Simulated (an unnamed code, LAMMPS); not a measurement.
# A frame of Li+ BF4- in acetonitrile and trimethyl phosphate and ethylene carbonate on GaN(10-10) from 300 K (188 atoms): taking the cell apart

Aim: the interaction energy between the two parts of a frame of Li+ BF4- in acetonitrile and trimethyl phosphate and ethylene carbonate on GaN(10-10) from 300 K (188 atoms).

Method: Kohn-Sham DFT, PBEsol, PAW (set soft_2), plane waves, in the unnamed code.

### 1. The structure

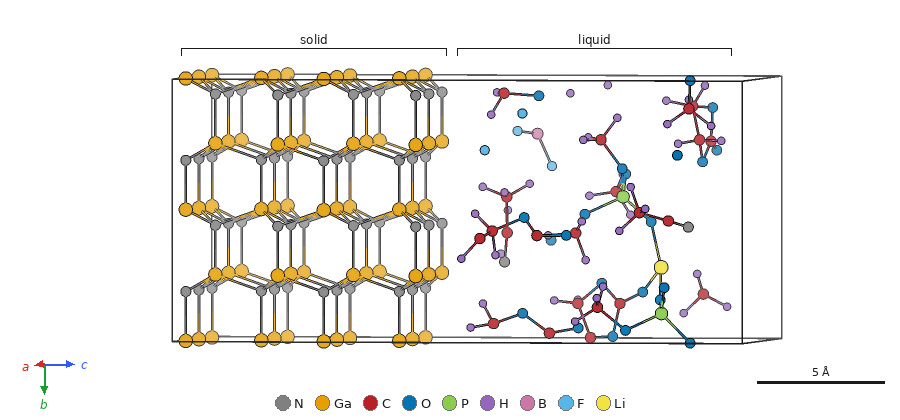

Start, viewed from the side, with the c axis across the page; nitrogen grey, gallium orange, carbon red, oxygen blue, phosphorus green, hydrogen purple, boron pink, fluorine blue, lithium yellow. Bonds to atoms that aren't drawn are left out. Some periodic images of atoms are drawn too.

The cell holds 188 atoms: 50 N, 48 Ga, 22 C, 20 O, 2 P, 40 H, 1 B, 4 F and 1 Li. Cell: a = 9.567 Å, b = 10.370 Å, c = 22.813 Å, α = 90.0°, β = 90.0°, γ = 90.0°. It derives from GaN (GaN(10-10), 4 layers, 3 x 2 surface cells, a = 3.189 A, c = 5.185 A). 2 acetonitrile, 2 trimethyl phosphate, 4 ethylene carbonate, 1 Li+, 1 BF4- placed at random, at 1.23 g/cm³, on a fixed slab of GaN(10-10), 4 layers, 3 x 2 surface cells, a = 3.189 Å, c = 5.185 Å, filling the gap to the slab's periodic image; overlaps pushed apart, then 10 ps at 550 K with stiff harmonic cages for PF6 and BF4 with UFF radii; Joung-Cheatham ions (J. Phys. Chem. B 112, 9020 (2008)); MMFF94 bonds, angles, torsions, charges and radii (Halgren, J. Comput. Chem. 17, 490 (1996)) in harmonic and 12-6 forms; UFF radii (Rappe et al., J. Am. Chem. Soc. 114, 10024 (1992)) and scaled formal charges on the fixed solid; charges of ions scaled by 0.8. Snapshot after 30 ps at 300 K and fixed volume. Regions: solid, 96 atoms (48 N and 48 Ga); liquid, 92 atoms (22 C, 20 O, 2 P, 40 H, 2 N, 1 B, 4 F and 1 Li).

Limits known from the start: The network of contacts between molecules at the start is that of the classical potential that made the cell, and needn't be the one that DFT or experiment would give. Only the Γ point is sampled, in a cell whose shortest periodic width is 10 Å. The liquid is relaxed first, so the results are those of a frozen frame at zero temperature.

### 2. Single point at the start

A single point comes first, to see the forces before anything moves.

Input file input.yaml:

```yaml
crystal:
  lattice:
    - [9.567, 0.0, 0.0]
    - [0.0, 10.37, 0.0]
    - [0.0, 0.0, 22.8133]
  atoms:
    - { symbol: "N", position: [0.18333, 0.06196, 0.16141] }
    - { symbol: Ga, position: [0.18333, 0.25, 0.16141] }
    - { symbol: Ga, position: [0.18333, 0.0, 0.0] }
    - { symbol: "N", position: [0.18333, 0.31196, 0.0] }
    - { symbol: "N", position: [0.01667, 0.06196, 0.04035] }
    - { symbol: Ga, position: [0.01667, 0.25, 0.04035] }
    - { symbol: Ga, position: [0.01666, 0.0, 0.12106] }
    - { symbol: "N", position: [0.01666, 0.31196, 0.12106] }
    - { symbol: "N", position: [0.18333, 0.06196, 0.40353] }
    - { symbol: Ga, position: [0.18333, 0.25, 0.40353] }
    - { symbol: Ga, position: [0.18333, 0.0, 0.24212] }
    - { symbol: "N", position: [0.18333, 0.31196, 0.24212] }
    - { symbol: "N", position: [0.01667, 0.06196, 0.28247] }
    - { symbol: Ga, position: [0.01667, 0.25, 0.28247] }
    - { symbol: Ga, position: [0.01666, 0.0, 0.36318] }
    - { symbol: "N", position: [0.01666, 0.31196, 0.36318] }
    - { symbol: "N", position: [0.18333, 0.56196, 0.16141] }
    - { symbol: Ga, position: [0.18333, 0.75, 0.16141] }
    - { symbol: Ga, position: [0.18333, 0.5, 0.0] }
    - { symbol: "N", position: [0.18333, 0.81196, 0.0] }
    - { symbol: "N", position: [0.01667, 0.56196, 0.04035] }
    - { symbol: Ga, position: [0.01667, 0.75, 0.04035] }
    - { symbol: Ga, position: [0.01666, 0.5, 0.12106] }
    - { symbol: "N", position: [0.01666, 0.81196, 0.12106] }
    - { symbol: "N", position: [0.18333, 0.56196, 0.40353] }
    - { symbol: Ga, position: [0.18333, 0.75, 0.40353] }
    - { symbol: Ga, position: [0.18333, 0.5, 0.24212] }
    - { symbol: "N", position: [0.18333, 0.81196, 0.24212] }
    - { symbol: "N", position: [0.01667, 0.56196, 0.28247] }
    - { symbol: Ga, position: [0.01667, 0.75, 0.28247] }
    - { symbol: Ga, position: [0.01666, 0.5, 0.36318] }
    - { symbol: "N", position: [0.01666, 0.81196, 0.36318] }
    [... 150 atom lines left out ...]
    - { symbol: B, position: [0.01578, 0.22256, 0.55967] }
    - { symbol: F, position: [0.05869, 0.34481, 0.58787] }
    - { symbol: F, position: [0.14477, 0.20986, 0.53361] }
    - { symbol: F, position: [0.90078, 0.26827, 0.52819] }
    - { symbol: F, position: [0.98827, 0.1259, 0.60021] }
    - { symbol: Li, position: [0.52045, 0.71994, 0.81143] }
kpoints:
  mp_grid: { grid: [1, 1, 1] }
hamiltonian:
  xc: pbesol
scf:
  occupations: { method: fermi_dirac, width: 0.05 }
output:
  forces: true
```

The run is started by

```console
$ dft run input.yaml --threads 4 --pin off --max-ram 8192MiB --backend cpu --events-out ev --progress --plain --runs-dir out
```

Numbers of over 12 decimals in the logs are rounded to 6 here.

The log of the run:

```text
[...]
Pseudopotentials: kind: paw
Pseudopotential: N, paw, valence charge 5, recommended cutoff 420 eV (normal), N.paw
Pseudopotential: Ga, paw, valence charge 13, recommended cutoff 420 eV (normal), Ga.paw
Pseudopotential: C, paw, valence charge 4, recommended cutoff 420 eV (normal), C.paw
Pseudopotential: O, paw, valence charge 6, recommended cutoff 420 eV (normal), O.paw
Pseudopotential: P, paw, valence charge 5, recommended cutoff 420 eV (normal), P.paw
Pseudopotential: H, paw, valence charge 1, recommended cutoff 420 eV (normal), H.paw
Pseudopotential: B, paw, valence charge 3, recommended cutoff 420 eV (normal), B.paw
Pseudopotential: F, paw, valence charge 7, recommended cutoff 420 eV (normal), F.paw
Pseudopotential: Li, paw, valence charge 3, recommended cutoff 420 eV (normal), Li.paw
[... 3 lines on functional and potentials left out ...]
Crystal: 188 atoms, lattice volume = 2263.303 Å³
Basis set: ecut = 420 eV, 44237 PW (Γ), exchange–correlation on 128×144×320 points (8 copies of the dense FFT grid, shifted against one another)
Bands: 771, of which v1, the nominal top of the filled ones, is band 583 counted from 1 (582 counted from 0)
Symmetry: 1 space group operations
Space group: P1 (ITA 1), of the structure as read, at distance tolerance 1.3e-4 Å
k-points: 1
[... 26 lines on functional and potentials left out ...]
Initial density: superposition of atomic densities (neutral atoms: chi_scale 0, normalization atom), corrected by the library's trained network
Initial wavefunctions: pseudopotential atomic-orbital guess
[...]
SCF iter   1: F=—  HF=-220930.208635 eV  |F-HF|=—  |Δ(HF+E_count)|=         —  Δρ=1.02e-2  dr2=2.09e0  ethr=1.77e-3  ⟨swp⟩=8.0  Hψ=3675  notcnv=0  defer=27
preconditioner: auto → LDOS  [insulator: Δε(μ)=0.425 eV  Ē_g=16.329 eV  σ=0.050 eV  W_gap=0.97  n_scr=562 (ndim 8)  ℏωp=26.6 eV  f_vac=0.195  D(μ)=1.15/eV (n_scr^D=2)  ε∞_Penn≈3.7  β→1.0]
SCF iter   2: F=—  HF=-220931.227889 eV  |F-HF|=—  |Δ(HF+E_count)|=    1.02e0  Δρ=1.56e-2  dr2=5.89e0  ethr=1.79e-4  ⟨swp⟩=3.0  Hψ=1604  notcnv=0  defer=175  recentre
preconditioner: auto → Resta (q_TF=auto, 2.443 Å⁻¹)  ε∞=3.6  [insulator: Δε(μ)=0.668 eV  Ē_g=16.432 eV  σ=0.050 eV  W_gap=1.00  n_scr=562 (ndim 8)  ℏωp=26.6 eV  f_vac=0.192  D(μ)=0.11/eV (n_scr^D=0)  ε∞_Penn≈3.6  β→0.5]
SCF iter   3: F=—  HF=-220929.678271 eV  |F-HF|=—  |Δ(HF+E_count)|=    1.55e0  Δρ=1.70e-3  dr2=4.46e-2  ethr=1.79e-4  ⟨swp⟩=3.0  Hψ=1203  notcnv=0  defer=175
SCF iter   4: F=—  HF=-220929.681276 eV  |F-HF|=—  |Δ(HF+E_count)|=   3.01e-3  Δρ=6.99e-4  dr2=1.33e-2  ethr=3.82e-6  ⟨swp⟩=3.0  Hψ=1455  notcnv=0  defer=80
automatic band count: iteration 4 solves 676 bands in place of 771: the levels show a gap, and the empty bands left out lie too high to hold charge; the band table lists the bands solved (type scf.n_extra_bands for more)
SCF iter   5: F=—  HF=-220929.681158 eV  |F-HF|=—  |Δ(HF+E_count)|=   1.18e-4  Δρ=2.16e-4  dr2=1.88e-3  ethr=1.14e-6  ⟨swp⟩=3.0  Hψ=1157  notcnv=0  defer=80
SCF iter   6: F=—  HF=-220929.681665 eV  |F-HF|=—  |Δ(HF+E_count)|=   5.07e-4  Δρ=1.37e-4  dr2=7.21e-4  ethr=1.61e-7  ⟨swp⟩=3.0  Hψ=1264  notcnv=0  defer=80
[...]
SCF iter  11: F=—  HF=-220929.683116 eV  |F-HF|=—  |Δ(HF+E_count)|=   1.21e-6  Δρ=4.49e-6  dr2=5.91e-7  ethr=1.17e-10  ⟨swp⟩=3.0  Hψ=1279  notcnv=0  defer=80
SCF iter  12: F=-220929.683116 eV  HF=-220929.683116 eV  |F-HF|=5.75e-8  |Δ(HF+E_count)|=   9.17e-8  Δρ=1.37e-6  dr2=6.50e-8  ethr=8.58e-12  ⟨swp⟩=3.0  Hψ=2745  notcnv=0
SCF 1 converged in 12 iterations: F = -220929.683116 eV  dr2 = 6.50e-8
[...]
SCF converged after 12 iterations
Free energy (F): -220929.683116 eV
Harris-Foulkes:  -220929.683116 eV  (|F-HF|=5.75e-8)
Internal energy: -220929.675146 eV  (E = F + TS)
E sigma→0 (E₀):  -220929.679131 eV
Entropy (-TS):   -0.007970 eV (-0.042 meV/atom)
Fermi energy:    5.174697 eV
--- Per-component energies (eV) ---
[...]
Σ components = -220929.683116   (vs F -220929.683116, Δ=0.00e0)
--- Forces (eV/Å), atoms counted from 1 ---
  atom   1  N      0.01382137    -0.01299551    -0.31971135
  atom   2  Ga    -0.00272403     0.18510663    -0.21034353
  atom   3  Ga    -0.08988442    -1.92749421     1.56693877
  atom   4  N      0.04991352     0.68719466     0.44918225
[...]
atom 188  Li    -0.13214976    -0.50370349     0.14998489
  max |Σ_I F_I| component: 2.97e-4 eV/Å
```

It took 85 s on 4 threads of Arm Neoverse V1, shared host; peak memory 4.2 GiB; 5.5 min of CPU time.

The r.m.s. force at the start is 0.91 eV/Å.

### 3. Relaxation

With the cell held, the atoms are moved downhill towards a nearby minimum.

Input file input.yaml:

```yaml
crystal:
  lattice:
    - [9.567, 0.0, 0.0]
    - [0.0, 10.37, 0.0]
    - [0.0, 0.0, 22.8133]
  atoms:
    [... the 188 atom lines of step 2 ...]
kpoints:
  mp_grid: { grid: [1, 1, 1] }
hamiltonian:
  xc: pbesol
scf:
  occupations: { method: fermi_dirac, width: 0.05 }
output:
  forces: true
relax:
  f_tol: 0.15
  max_steps: 60
```

The log of the run:

```text
[...]
Crystal: 188 atoms, lattice volume = 2263.303 Å³
Basis set: ecut = 420 eV, 44237 PW (Γ), exchange–correlation on 128×144×320 points (8 copies of the dense FFT grid, shifted against one another)
Bands: 771, of which v1, the nominal top of the filled ones, is band 583 counted from 1 (582 counted from 0)
Symmetry: 1 space group operations
[...]
k-points: 1
[...]
SCF iter   1: F=—  HF=-220930.208634 eV  |F-HF|=—  |Δ(HF+E_count)|=         —  Δρ=1.02e-2  dr2=2.09e0  ethr=1.77e-3  ⟨swp⟩=8.0  Hψ=3675  notcnv=0  defer=27
[...]
SCF iter   8: F=-220929.683090 eV  HF=-220929.683103 eV  |F-HF|=1.30e-5  |Δ(HF+E_count)|=   7.70e-5  Δρ=3.87e-5  dr2=4.57e-5  ethr=8.58e-9  ⟨swp⟩=2.0  Hψ=2521  notcnv=0
SCF 1 converged in 8 iterations: F = -220929.683090 eV  dr2 = 4.57e-5
[...]
relax step   1: F+E_penalty+E_count = -220929.68309020 eV  Δ(F+E_penalty+E_count) = +0.000e0 eV  max|allowed force component| = 6.047e0 eV/Å  Δτ_max = 0.0000 Å  (8 SCF iters, dr2 threshold 1.00e-4 eV, accepted)
[...]
relax step   2: F+E_penalty+E_count = -220937.29780547 eV  Δ(F+E_penalty+E_count) = -7.615e0 eV  max|allowed force component| = 2.613e0 eV/Å  Δτ_max = 0.1936 Å  (8 SCF iters, dr2 threshold 1.00e-4 eV, accepted)
[...]
relax step   3: F+E_penalty+E_count = -220939.72303159 eV  Δ(F+E_penalty+E_count) = -2.425e0 eV  max|allowed force component| = 1.235e0 eV/Å  Δτ_max = 0.1942 Å  (8 SCF iters, dr2 threshold 1.00e-4 eV, accepted)
relax step   4: F+E_penalty+E_count = -220940.31191935 eV  Δ(F+E_penalty+E_count) = -5.889e-1 eV  max|allowed force component| = 8.471e-1 eV/Å  Δτ_max = 0.1931 Å  (8 SCF iters, dr2 threshold 1.00e-4 eV, accepted)
relax step   5: F+E_penalty+E_count = -220940.65871275 eV  Δ(F+E_penalty+E_count) = -3.468e-1 eV  max|allowed force component| = 4.055e-1 eV/Å  Δτ_max = 0.1949 Å  (7 SCF iters, dr2 threshold 1.00e-4 eV, accepted)
relax step   6: F+E_penalty+E_count = -220940.90835873 eV  Δ(F+E_penalty+E_count) = -2.496e-1 eV  max|allowed force component| = 4.844e-1 eV/Å  Δτ_max = 0.1958 Å  (8 SCF iters, dr2 threshold 3.77e-5 eV, accepted)
relax step   7: F+E_penalty+E_count = -220941.13279961 eV  Δ(F+E_penalty+E_count) = -2.244e-1 eV  max|allowed force component| = 3.250e-1 eV/Å  Δτ_max = 0.1973 Å  (8 SCF iters, dr2 threshold 5.38e-5 eV, accepted)
relax step   8: F+E_penalty+E_count = -220941.34752787 eV  Δ(F+E_penalty+E_count) = -2.147e-1 eV  max|allowed force component| = 1.805e-1 eV/Å  Δτ_max = 0.1913 Å  (8 SCF iters, dr2 threshold 4.75e-5 eV, accepted)
relax step   9: F+E_penalty+E_count = -220941.54228284 eV  Δ(F+E_penalty+E_count) = -1.948e-1 eV  max|allowed force component| = 2.467e-1 eV/Å  Δτ_max = 0.1961 Å  (11 SCF iters, accepted)
relax step  10: F+E_penalty+E_count = -220941.71070429 eV  Δ(F+E_penalty+E_count) = -1.684e-1 eV  max|allowed force component| = 5.203e-1 eV/Å  Δτ_max = 0.1955 Å  (11 SCF iters, accepted)
relax step  11: F+E_penalty+E_count = -220941.83256160 eV  Δ(F+E_penalty+E_count) = -1.219e-1 eV  max|allowed force component| = 5.083e-1 eV/Å  Δτ_max = 0.1952 Å  (7 SCF iters, dr2 threshold 1.00e-4 eV, accepted)
relax step  12: F+E_penalty+E_count = -220941.94340590 eV  Δ(F+E_penalty+E_count) = -1.108e-1 eV  max|allowed force component| = 3.854e-1 eV/Å  Δτ_max = 0.2000 Å  (7 SCF iters, dr2 threshold 1.00e-4 eV, accepted)
relax step  13: F+E_penalty+E_count = -220942.02793314 eV  Δ(F+E_penalty+E_count) = -8.453e-2 eV  max|allowed force component| = 5.323e-1 eV/Å  Δτ_max = 0.1947 Å  (7 SCF iters, dr2 threshold 8.54e-5 eV, accepted)
relax step  14: F+E_penalty+E_count = -220942.08074513 eV  Δ(F+E_penalty+E_count) = -5.281e-2 eV  max|allowed force component| = 5.325e-1 eV/Å  Δτ_max = 0.1237 Å  (7 SCF iters, dr2 threshold 1.00e-4 eV, accepted)
relax step  15: F+E_penalty+E_count = -220942.13587980 eV  Δ(F+E_penalty+E_count) = -5.513e-2 eV  max|allowed force component| = 3.404e-1 eV/Å  Δτ_max = 0.1406 Å  (7 SCF iters, dr2 threshold 1.00e-4 eV, accepted)
relax step  16: F+E_penalty+E_count = -220942.18185528 eV  Δ(F+E_penalty+E_count) = -4.598e-2 eV  max|allowed force component| = 2.721e-1 eV/Å  Δτ_max = 0.1818 Å  (8 SCF iters, dr2 threshold 4.73e-5 eV, accepted)
relax step  17: F+E_penalty+E_count = -220942.21747387 eV  Δ(F+E_penalty+E_count) = -3.562e-2 eV  max|allowed force component| = 3.827e-1 eV/Å  Δτ_max = 0.1639 Å  (8 SCF iters, dr2 threshold 3.03e-5 eV, accepted)
relax step  18: F+E_penalty+E_count = -220942.25901305 eV  Δ(F+E_penalty+E_count) = -4.154e-2 eV  max|allowed force component| = 5.869e-1 eV/Å  Δτ_max = 0.1938 Å  (7 SCF iters, dr2 threshold 9.36e-5 eV, accepted)
relax step  19: F+E_penalty+E_count = -220942.29793169 eV  Δ(F+E_penalty+E_count) = -3.892e-2 eV  max|allowed force component| = 6.510e-1 eV/Å  Δτ_max = 0.1932 Å  (7 SCF iters, dr2 threshold 1.00e-4 eV, accepted)
relax step  20: F+E_penalty+E_count = -220942.34038809 eV  Δ(F+E_penalty+E_count) = -4.246e-2 eV  max|allowed force component| = 7.343e-1 eV/Å  Δτ_max = 0.1926 Å  (7 SCF iters, dr2 threshold 1.00e-4 eV, accepted)
relax step  21: F+E_penalty+E_count = -220942.36952198 eV  Δ(F+E_penalty+E_count) = -2.913e-2 eV  max|allowed force component| = 1.048e0 eV/Å  Δτ_max = 0.1947 Å  (7 SCF iters, dr2 threshold 1.00e-4 eV, accepted)
relax step  22: F+E_penalty+E_count = -220942.39140753 eV  Δ(F+E_penalty+E_count) = -2.189e-2 eV  max|allowed force component| = 9.598e-1 eV/Å  Δτ_max = 0.1736 Å  (6 SCF iters, dr2 threshold 1.00e-4 eV, accepted)
relax step  23: F+E_penalty+E_count = -220942.42315642 eV  Δ(F+E_penalty+E_count) = -3.175e-2 eV  max|allowed force component| = 5.536e-1 eV/Å  Δτ_max = 0.1939 Å  (6 SCF iters, dr2 threshold 1.00e-4 eV, accepted)
relax step  24: F+E_penalty+E_count = -220942.45029486 eV  Δ(F+E_penalty+E_count) = -2.714e-2 eV  max|allowed force component| = 2.555e-1 eV/Å  Δτ_max = 0.1986 Å  (6 SCF iters, dr2 threshold 1.00e-4 eV, accepted)
relax step  25: F+E_penalty+E_count = -220942.47213079 eV  Δ(F+E_penalty+E_count) = -2.184e-2 eV  max|allowed force component| = 2.446e-1 eV/Å  Δτ_max = 0.1915 Å  (11 SCF iters, accepted)
relax step  26: F+E_penalty+E_count = -220942.48403813 eV  Δ(F+E_penalty+E_count) = -1.191e-2 eV  max|allowed force component| = 3.941e-1 eV/Å  Δτ_max = 0.1951 Å  (10 SCF iters, accepted)
relax step  27: F+E_penalty+E_count = -220942.50291671 eV  Δ(F+E_penalty+E_count) = -1.888e-2 eV  max|allowed force component| = 2.337e-1 eV/Å  Δτ_max = 0.1676 Å  (6 SCF iters, dr2 threshold 1.00e-4 eV, accepted)
relax step  28: F+E_penalty+E_count = -220942.51376645 eV  Δ(F+E_penalty+E_count) = -1.085e-2 eV  max|allowed force component| = 1.096e-1 eV/Å  Δτ_max = 0.0730 Å  (9 SCF iters, accepted)
[...]
relax step  29: F+E_penalty+E_count = -220942.52645614 eV  Δ(F+E_penalty+E_count) = -1.269e-2 eV  max|allowed force component| = 1.052e-1 eV/Å  Δτ_max = 0.1550 Å  (10 SCF iters, accepted)
SCF converged after 10 iterations
Free energy (F): -220942.526456 eV
[...]
Internal energy: -220942.526456 eV  (E = F + TS)
E sigma→0 (E₀):  -220942.526456 eV
Entropy (-TS):   -0.000000 eV (-0.000 meV/atom)
Fermi energy:    5.696793 eV
[...]
--- Forces (eV/Å), atoms counted from 1 ---
  atom   1  N      0.00170359     0.00002969    -0.00118520
  atom   2  Ga    -0.00247702    -0.00185490     0.00641798
  atom   3  Ga     0.00169054    -0.00322198    -0.00090163
  atom   4  N     -0.00234902     0.00266903     0.00047788
  atom   5  N      0.00036711     0.00158422    -0.00240051
  atom   6  Ga    -0.00564854    -0.00107809     0.00802074
  atom   7  Ga    -0.00067780    -0.00033485     0.00181276
  atom   8  N      0.00085121    -0.00130570    -0.00696757
  atom   9  N     -0.00058301     0.00238798     0.00136088
  atom  10  Ga    -0.00373513    -0.00190998     0.00279118
  atom  11  Ga    -0.00056015    -0.00074159    -0.00169874
  atom  12  N     -0.00006409     0.00028862    -0.00348279
  atom  13  N     -0.00124251     0.00006029    -0.00030015
  atom  14  Ga     0.00057221    -0.00453059     0.00641220
[...]
atom 187  F     -0.00041481     0.00536312     0.00061062
  atom 188  Li     0.00757555    -0.00458728     0.00245755
  max |Σ_I F_I| component: 4.33e-4 eV/Å
--- Relaxed structure (29 steps of the walk, 29 accepted, 0 SCFs on fresh bases) ---
  F+E_penalty+E_count = -220942.52645614 eV   max|allowed force component| = 1.052e-1 eV/Å
  atoms:
    - { symbol: N, position: [0.207603, 0.017893, 0.160416] }
    - { symbol: Ga, position: [0.208092, 0.206592, 0.160345] }
    - { symbol: Ga, position: [0.207827, -0.059839, 0.014040] }
    - { symbol: N, position: [0.208357, 0.266855, 0.00217692] }
[...]
- { symbol: Li, position: [0.477673, 0.792371, 0.805671] }
```

Run time: 29 min. Hardware: 4 threads; peak memory 4.3 GiB.

The relaxation converged after 29 steps, 12.8 eV below its start, with a largest force component of 0.11 eV/Å.

[end of part 1 of 3]

[Logs are printed without paths, hosts, clocks, repeated set-up lines and the standing remarks that a program may print on its own settings, such as how far it seeks lower states.]

[Hosts, paths, dates, database ids (printed as entryN), source tags and the programs' standing remarks are cut or masked in the printed files.]

[The MMFF94 radii named for the starting cell were scaled by 0.96; in molecules described by MMFF94, hydrogen bound to N, O or S took a small fixed 12-6 site in their place.]
